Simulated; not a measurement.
# C₂H₇InS: single points with varied inputs, part 2 of 2

Gaussian basis; the settings change from run to run. Earlier steps stand in the parts before.

### 6 revPBE/def2-SVPD

This run has atoms shaken by 0.08 Å, D3(BJ) dispersion.

Input file in.yaml:

```yaml
crystal:
  periodic: [false, false, false]
  atoms:
    - {symbol: C, position_ang: [-0.021074, 1.512981, -1.481037]}
    - {symbol: In, position_ang: [-0.094027, -0.186340, -0.187231]}
    - {symbol: C, position_ang: [0.797683, -0.510524, 1.867924]}
    - {symbol: S, position_ang: [-1.509676, -1.902021, -1.025340]}
    - {symbol: H, position_ang: [-0.894582, 1.856763, -2.239891]}
    - {symbol: H, position_ang: [0.155123, 2.484692, -0.998901]}
    - {symbol: H, position_ang: [0.983636, 1.365671, -2.144341]}
    - {symbol: H, position_ang: [1.582273, -1.241654, 1.551919]}
    - {symbol: H, position_ang: [-0.020436, -1.134529, 2.452998]}
    - {symbol: H, position_ang: [0.945155, 0.282430, 2.118718]}
    - {symbol: H, position_ang: [-1.474982, -2.523567, 0.122604]}
basis:
  gaussian: {orbitals: def2-SVPD}
hamiltonian: {xc: {name: revPBE}, dispersion: d3bj}
output: {forces: true}
```

Run with:

```console
$ dft run in.yaml --threads 4 --pin off --events-out ev --progress --plain --max-ram 10444MiB
```

What it wrote, cut to the lines that bear on the results:

```text
Functional definition: revPBE
  name "revPBE"
  cite "Zhang & Yang, Phys. Rev. Lett. 80, 890 (1998) doi:10.1103/PhysRevLett.80.890"
  cite "Perdew, Burke & Ernzerhof, Phys. Rev. Lett. 77, 3865 (1996) doi:10.1103/PhysRevLett.77.3865"
[...]
1409 factors; their error is unknown
[...]
mean field -18189.54380999 eV, -668.4534057014 hartree, gradient 2.4e-5 eV, S^2 0.000000; 0 other end points of the search recorded, 0 dependent functions left out
[...]
reference -18189.54389213 eV, -668.4534087201 hartree; 28, 28 occupied and 127, 127 virtual orbitals, 1409 factors
Total energy: -18190.03741249 eV, -668.4715452590 hartree
Atom 0 at    -0.021074     1.512981    -1.481037 Å, force     0.632725     1.326527    -3.282472 eV/Å
Atom 1 at    -0.094027    -0.186340    -0.187231 Å, force     0.035366     0.532702     0.953075 eV/Å
Atom 2 at     0.797683    -0.510524     1.867924 Å, force    -5.404635   -19.330085    -6.355311 eV/Å
Atom 3 at    -1.509676    -1.902021    -1.025340 Å, force    -0.582525     0.029787    -1.688423 eV/Å
Atom 4 at    -0.894582     1.856763    -2.239891 Å, force     1.512709    -1.419221     1.343129 eV/Å
Atom 5 at     0.155123     2.484692    -0.998901 Å, force     0.291364     0.135090     0.652068 eV/Å
Atom 6 at     0.983636     1.365671    -2.144341 Å, force    -2.000891     0.277035     1.039763 eV/Å
Atom 7 at     1.582273    -1.241654     1.551919 Å, force     0.130426     0.728742     0.668133 eV/Å
Atom 8 at    -0.020436    -1.134529     2.452998 Å, force     1.434581     1.341168    -0.866892 eV/Å
Atom 9 at     0.945155     0.282430     2.118718 Å, force     3.936632    17.319498     6.154094 eV/Å
Atom 10 at    -1.474982    -2.523567     0.122604 Å, force     0.014248    -0.941245     1.382836 eV/Å
Dipole moment:     0.325000     0.256163     0.271680 e Å
```

Wall time 0.95 s (4 threads of INTEL XEON PLATINUM 8581C at 2.30GHz, shared host).

Largest force 21.054 eV/Å, dipole 2.38 D.

### 7 RPBE/def2-TZVP

Input file in.yaml:

```yaml
crystal:
  periodic: [false, false, false]
  atoms:
    - {symbol: C, position_ang: [-0.029814, 1.578992, -1.472434]}
    - {symbol: In, position_ang: [-0.195689, -0.124874, -0.179387]}
    - {symbol: C, position_ang: [0.706579, -0.571441, 1.717467]}
    - {symbol: S, position_ang: [-1.639057, -1.842905, -1.059628]}
    - {symbol: H, position_ang: [-0.951156, 1.705515, -2.040961]}
    - {symbol: H, position_ang: [0.174376, 2.486681, -0.904058]}
    - {symbol: H, position_ang: [0.790316, 1.419080, -2.175434]}
    - {symbol: H, position_ang: [1.606890, -1.167662, 1.554850]}
    - {symbol: H, position_ang: [0.016381, -1.150540, 2.331409]}
    - {symbol: H, position_ang: [0.984880, 0.340155, 2.246931]}
    - {symbol: H, position_ang: [-1.463706, -2.672999, -0.018734]}
basis:
  gaussian: {orbitals: def2-TZVP}
hamiltonian: {xc: {name: RPBE}}
```

Launched as before.

What it wrote:

```text
Functional definition: RPBE
  name "RPBE"
  cite "Hammer, Hansen & Nørskov, Phys. Rev. B 59, 7413 (1999) doi:10.1103/PhysRevB.59.7413"
  cite "Perdew, Burke & Ernzerhof, Phys. Rev. Lett. 77, 3865 (1996) doi:10.1103/PhysRevLett.77.3865"
  parameter kappa = 0.804
  parameter beta = 0.06672455060314922
  exchange = rpbe_x(kappa = kappa, mu = beta*pi^2/3)
  correlation = pbe_c(beta = beta)
1317 factors; their error is unknown
mean field evaluation 1: about -18181.0684 eV, gradient 9.1e1 eV
mean field evaluation 2: about -18150.4001 eV, gradient 1.3e2 eV
mean field evaluation 4: about -18200.2760 eV, gradient 1.2e1 eV
mean field evaluation 8: about -18200.6597 eV, gradient 2.9e-1 eV
mean field evaluation 16: about -18200.6314 eV, gradient 3.2e-4 eV
mean field -18200.63139427 eV, -668.8608669084 hartree, gradient 6.6e-5 eV, S^2 0.000000; 0 other end points of the search recorded, 0 dependent functions left out
reference -18200.63145298 eV, -668.8608690660 hartree; 28, 28 occupied and 163, 163 virtual orbitals, 1317 factors
Total energy: -18200.63145298 eV, -668.8608690660 hartree
```

Wall time 0.95 s (4 threads of INTEL XEON PLATINUM 8581C at 2.30GHz, shared host); peak memory 0.26 GiB.

### 8 SPW92/def2-mTZVP

Set apart from the defaults: unrestricted orbitals, high accuracy.

in.yaml, as its differences from that of step 7:

```diff
@@ -15,3 +15,6 @@
 basis:
-  gaussian: {orbitals: def2-TZVP}
-hamiltonian: {xc: {name: RPBE}}
+  gaussian: {orbitals: def2-mTZVP}
+magnetization: {spin_polarized: true, initial_magnetization: 0}
+hamiltonian: {xc: {name: SPW92}}
+accuracy: high
+output: {forces: true}
```

Same command.

What it wrote, cut to the lines that bear on the results:

```text
Functional definition: SPW92
  name "SPW92"
  cite "Dirac, Proc. Camb. Phil. Soc. 26, 376 (1930) doi:10.1017/S0305004100016108"
  cite "Slater, Phys. Rev. 81, 385 (1951) doi:10.1103/PhysRev.81.385"
  cite "Perdew & Wang, Phys. Rev. B 45, 13244 (1992) doi:10.1103/PhysRevB.45.13244"
[...]
2507 factors; integrals over basis functions are off by at most 1.6e-8 eV
[...]
mean field -18131.73820828 eV, -666.3290890207 hartree, gradient 4.0e-8 eV, S^2 0.000000; 0 other end points of the search recorded, 0 dependent functions left out
[...]
reference -18131.73821364 eV, -666.3290892176 hartree; 28, 28 occupied and 89, 89 virtual orbitals, 2507 factors
Total energy: -18131.73821364 eV, -666.3290892176 hartree
Atom 0 at    -0.029814     1.578992    -1.472434 Å, force    -0.043194    -0.371039     0.276258 eV/Å
Atom 1 at    -0.195689    -0.124874    -0.179387 Å, force     0.043077     0.073903     0.010992 eV/Å
Atom 2 at     0.706579    -0.571441     1.717467 Å, force    -0.196554     0.078661    -0.398775 eV/Å
Atom 3 at    -1.639057    -1.842905    -1.059628 Å, force    -0.023639     0.444781    -0.438642 eV/Å
Atom 4 at    -0.951156     1.705515    -2.040961 Å, force    -0.248175     0.030191    -0.158235 eV/Å
Atom 5 at     0.174376     2.486681    -0.904058 Å, force     0.053855     0.237554     0.160847 eV/Å
Atom 6 at     0.790316     1.419080    -2.175434 Å, force     0.212845    -0.044072    -0.190296 eV/Å
Atom 7 at     1.606890    -1.167662     1.554850 Å, force     0.237397    -0.161477    -0.042884 eV/Å
Atom 8 at     0.016381    -1.150540     2.331409 Å, force    -0.188510    -0.161745     0.170716 eV/Å
Atom 9 at     0.984880     0.340155     2.246931 Å, force     0.068917     0.248798     0.132763 eV/Å
Atom 10 at    -1.463706    -2.672999    -0.018734 Å, force     0.083981    -0.375555     0.477255 eV/Å
Dipole moment:     0.334362     0.249675     0.313422 e Å
```

Wall time 2.8 s (4 threads of INTEL XEON PLATINUM 8581C at 2.30GHz, shared host); peak memory 0.43 GiB.

Largest force 0.625 eV/Å, dipole 2.51 D, ⟨S²⟩ 0.000.

### 9 BHLYP/x2c-TZVPPall

Options: D4 dispersion.

in.yaml, as its differences from that of step 8:

```diff
@@ -15,6 +15,3 @@
 basis:
-  gaussian: {orbitals: def2-mTZVP}
-magnetization: {spin_polarized: true, initial_magnetization: 0}
-hamiltonian: {xc: {name: SPW92}}
-accuracy: high
-output: {forces: true}
+  gaussian: {orbitals: x2c-TZVPPall}
+hamiltonian: {xc: {name: BHLYP}, dispersion: d4}
```

Same command.

What it wrote:

```text
Functional definition: BHLYP
  name "BHLYP"
  cite "Becke, J. Chem. Phys. 98, 1372 (1993) doi:10.1063/1.464304"
  cite "Becke, Phys. Rev. A 38, 3098 (1988) doi:10.1103/PhysRevA.38.3098"
  cite "Lee, Yang & Parr, Phys. Rev. B 37, 785 (1988) doi:10.1103/PhysRevB.37.785"
  parameter a = 0.5
  exchange = (1 - a)*b88_x + a*exact_x
  correlation = lyp_c
1907 factors; their error is unknown
mean field evaluation 1: about -173077.0712 eV, gradient 6.0e1 eV
mean field evaluation 2: about -173078.3084 eV, gradient 5.4e1 eV
mean field evaluation 4: about -173085.2615 eV, gradient 1.6e0 eV
mean field evaluation 8: about -173085.2666 eV, gradient 7.0e-2 eV
mean field evaluation 16: about -173086.0895 eV, gradient 2.0e-4 eV
mean field -173086.08952905 eV, -6360.7964682272 hartree, gradient 6.7e-5 eV, S^2 0.000000; 0 other end points of the search recorded, 0 dependent functions left out
reference -173086.08973145 eV, -6360.7964756655 hartree; 42, 42 occupied and 220, 220 virtual orbitals, 1907 factors
Total energy: -173086.38423312 eV, -6360.8072984022 hartree
Relativity: scalar
```

Wall time 2.4 s (4 threads of INTEL XEON PLATINUM 8581C at 2.30GHz, shared host); peak memory 0.69 GiB.

### 10 r2SCANh/x2c-TZVPPall

Options: coordinates scaled by 1.25.

Input file in.yaml:

```yaml
crystal:
  periodic: [false, false, false]
  atoms:
    - {symbol: C, position_ang: [-0.037267, 1.973740, -1.840543]}
    - {symbol: In, position_ang: [-0.244612, -0.156093, -0.224234]}
    - {symbol: C, position_ang: [0.883224, -0.714301, 2.146834]}
    - {symbol: S, position_ang: [-2.048821, -2.303631, -1.324535]}
    - {symbol: H, position_ang: [-1.188944, 2.131893, -2.551201]}
    - {symbol: H, position_ang: [0.217970, 3.108351, -1.130073]}
    - {symbol: H, position_ang: [0.987895, 1.773849, -2.719293]}
    - {symbol: H, position_ang: [2.008613, -1.459578, 1.943562]}
    - {symbol: H, position_ang: [0.020476, -1.438175, 2.914261]}
    - {symbol: H, position_ang: [1.231100, 0.425193, 2.808664]}
    - {symbol: H, position_ang: [-1.829633, -3.341249, -0.023418]}
basis:
  gaussian: {orbitals: x2c-TZVPPall}
hamiltonian: {xc: {name: r2SCANh}}
output: {forces: true}
```

The command is unchanged.

What it wrote, cut to the lines that bear on the results:

```text
Functional definition: r2SCANh
  name "r2SCANh"
  cite "Bursch, Neugebauer, Ehlert & Grimme, J. Chem. Phys. 156, 134105 (2022) doi:10.1063/5.0086040"
  cite "Furness, Kaplan, Ning, Perdew & Sun, J. Phys. Chem. Lett. 11, 8208 (2020) doi:10.1021/acs.jpclett.0c02405"
  cite "Furness, Kaplan, Ning, Perdew & Sun, J. Phys. Chem. Lett. 11, 9248 (2020) doi:10.1021/acs.jpclett.0c03077"
  parent r2scan
[...]
1695 factors; their error is unknown
[...]
mean field -173077.37745104 eV, -6360.4763052659 hartree, gradient 7.1e-5 eV, S^2 0.000000; 0 other end points of the search recorded, 0 dependent functions left out
[...]
reference -173077.37746573 eV, -6360.4763058056 hartree; 42, 42 occupied and 220, 220 virtual orbitals, 1695 factors
Total energy: -173077.37746573 eV, -6360.4763058056 hartree
Relativity: scalar
Atom 0 at    -0.037267     1.973740    -1.840543 Å, force     0.270284     1.957448    -1.663508 eV/Å
Atom 1 at    -0.244612    -0.156093    -0.224234 Å, force    -0.144547    -0.215080    -0.085676 eV/Å
Atom 2 at     0.883224    -0.714301     2.146834 Å, force     1.155431    -0.652561     2.207511 eV/Å
Atom 3 at    -2.048821    -2.303631    -1.324535 Å, force     1.681349    -0.990118     3.716266 eV/Å
Atom 4 at    -1.188944     2.131893    -2.551201 Å, force     3.815296    -0.571478     2.412385 eV/Å
Atom 5 at     0.217970     3.108351    -1.130073 Å, force    -0.860340    -3.796934    -2.310140 eV/Å
Atom 6 at     0.987895     1.773849    -2.719293 Å, force    -3.385444     0.615542     2.934821 eV/Å
Atom 7 at     2.008613    -1.459578     1.943562 Å, force    -3.732548     2.471122     0.626563 eV/Å
Atom 8 at     0.020476    -1.438175     2.914261 Å, force     2.827974     2.424888    -2.597952 eV/Å
Atom 9 at     1.231100     0.425193     2.808664 Å, force    -1.180702    -3.755832    -2.229846 eV/Å
Atom 10 at    -1.829633    -3.341249    -0.023418 Å, force    -0.446753     2.513004    -3.010424 eV/Å
Dipole moment:     0.455047     0.469048     0.340743 e Å
```

It took 4.5 s on 4 threads of INTEL XEON PLATINUM 8581C at 2.30GHz, shared host; peak memory 0.88 GiB.

Largest force 4.550 eV/Å, dipole 3.54 D.

### 11 The runs in one table

```
               level  charge  multiplicity  geometry  functions  energy (eV)    time
     wPBEh/def2-TZVP       1             2    shaken        191   -18184.431    10 s
   B97M-V/def2-TZVPD       0             1    scaled        239   -18195.049   5.5 s
      B97/def2-mTZVP       0             1    shaken        117   -18196.508   9.5 s
   SPW92/def2-mTZVPP       1             2    shaken        136   -18148.059   2.4 s
    revPBE/def2-SVPD       0             1    shaken        155   -18190.037  0.95 s
      RPBE/def2-TZVP       0             1   relaxed        191   -18200.631  0.95 s
    SPW92/def2-mTZVP       0             1   relaxed        117   -18131.738   2.8 s
  BHLYP/x2c-TZVPPall       0             1   relaxed        262  -173086.384   2.4 s
r2SCANh/x2c-TZVPPall       0             1    scaled        262  -173077.377   4.5 s
```

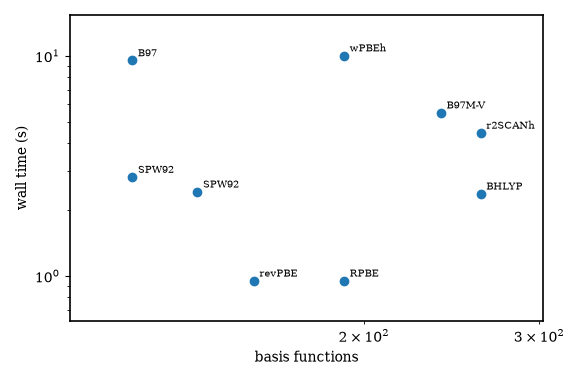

Wall time against the number of basis functions (shared host).

### 12 What came out

The summary covers parts 1 to 2.

```
                                         quantity                     value
                                             runs                         9
                                         quickest  revPBE/def2-SVPD, 0.95 s
                                          slowest     wPBEh/def2-TZVP, 10 s
spread of total energies, same state and geometry               154954.6 eV
```

**Reading.** wPBEh/def2-TZVP took 11 times as long as revPBE/def2-SVPD. The jobs differ in tasks and options as well as level. Total energies at one charge and spin differ by 154955 eV between levels, so only differences within one level mean anything. Some of these runs are scalar-relativistic and others not, which shifts the totals of all-electron atoms past neon by several eV an atom and more; core potentials, where a basis has them, take the core out of the total altogether. At the PBE0-D4/def2-TZVP geometry and in the same state, the sound runs without point charges leave forces up to 0.63 eV/Å (SPW92/def2-mTZVP), against 21.1 eV/Å where the atoms were moved.

Hardware for the timed runs behind this: 4 threads of Intel Xeon Platinum 8581C. The machines were shared with other jobs. The program was a development build.
